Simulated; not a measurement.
## CHBFI: single-point calculation

CHBFI, computed with RKS B3LYP-D4/def2-TZVPP.

The geometry comes from this level: PBE0-D4/def2-TZVP.

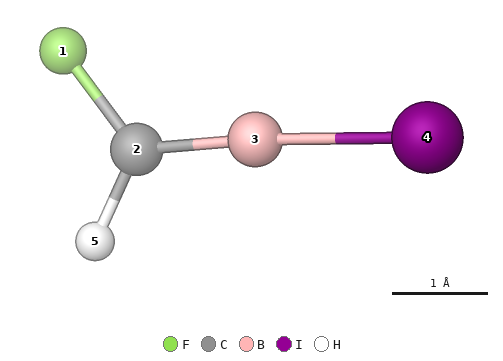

Fig. 1: The structure (ball-and-stick view, seen at a tilt; atoms are numbered from 1 in the order of the input).

**Key numbers**

- outcome: converged
- total energy: −12550.3490 eV
- mean-field energy: −12550.1789 eV
- dispersion energy: −0.1701 eV
- SCF solution under orbital rotations: stable
- hardware: 2 threads of Arm Neoverse V2, 23 GiB of memory available, shared host
- wall time: 2.3 s (CPU time 4.4 s)
- peak memory: 0.29 GiB

**Input file**
```yaml
crystal:
  periodic: [false, false, false]
  atoms:
    - {symbol: F, position_ang: [0.838690, 1.591752, -0.362246]}
    - {symbol: C, position_ang: [-0.098206, 0.687298, -0.012977]}
    - {symbol: B, position_ang: [0.084733, -0.698691, 0.017880]}
    - {symbol: I, position_ang: [0.225608, -2.718471, 0.102065]}
    - {symbol: H, position_ang: [-1.050826, 1.138111, 0.255277]}
basis:
  gaussian: {orbitals: def2-TZVPP}
hamiltonian: {xc: {name: B3LYP}, dispersion: d4}
```

Run as:
```bash
dft run in.yaml --threads 2 --pin off --events-out ev --progress --plain --max-ram 4352MiB
```

**The program's output**
```
Functional definition: B3LYP
  name "B3LYP"
  cite "Stephens, Devlin, Chabalowski & Frisch, J. Phys. Chem. 98, 11623 (1994) doi:10.1021/j100096a001"
  cite "Becke, Phys. Rev. A 38, 3098 (1988) doi:10.1103/PhysRevA.38.3098"
  cite "Lee, Yang & Parr, Phys. Rev. B 37, 785 (1988) doi:10.1103/PhysRevB.37.785"
  cite "Vosko, Wilk & Nusair, Can. J. Phys. 58, 1200 (1980) doi:10.1139/p80-159"
  parameter a0 = 0.2
  parameter ax = 0.72
  parameter ac = 0.81
  exchange = (1 - a0 - ax)*slater_x + ax*b88_x + a0*exact_x
  correlation = (1 - ac)*vwn_rpa_c + ac*lyp_c
975 factors; their error is unknown
mean field evaluation 1: about -12542.2972 eV, gradient 5.4e1 eV
mean field evaluation 2: about -12524.2213 eV, gradient 9.2e1 eV
mean field evaluation 4: about -12549.8484 eV, gradient 6.4e0 eV
mean field evaluation 8: about -12549.9552 eV, gradient 1.1e-1 eV
mean field evaluation 16: about -12550.1787 eV, gradient 5.8e-5 eV
mean field -12550.17868789 eV, -461.2105599634 hartree, gradient 2.5e-5 eV, S^2 0.000000; 0 other end points of the search recorded, 0 dependent functions left out
reference -12550.17889700 eV, -461.2105676479 hartree; 23, 23 occupied and 134, 134 virtual orbitals, 975 factors
Total energy: -12550.34904531 eV, -461.2168204829 hartree
```
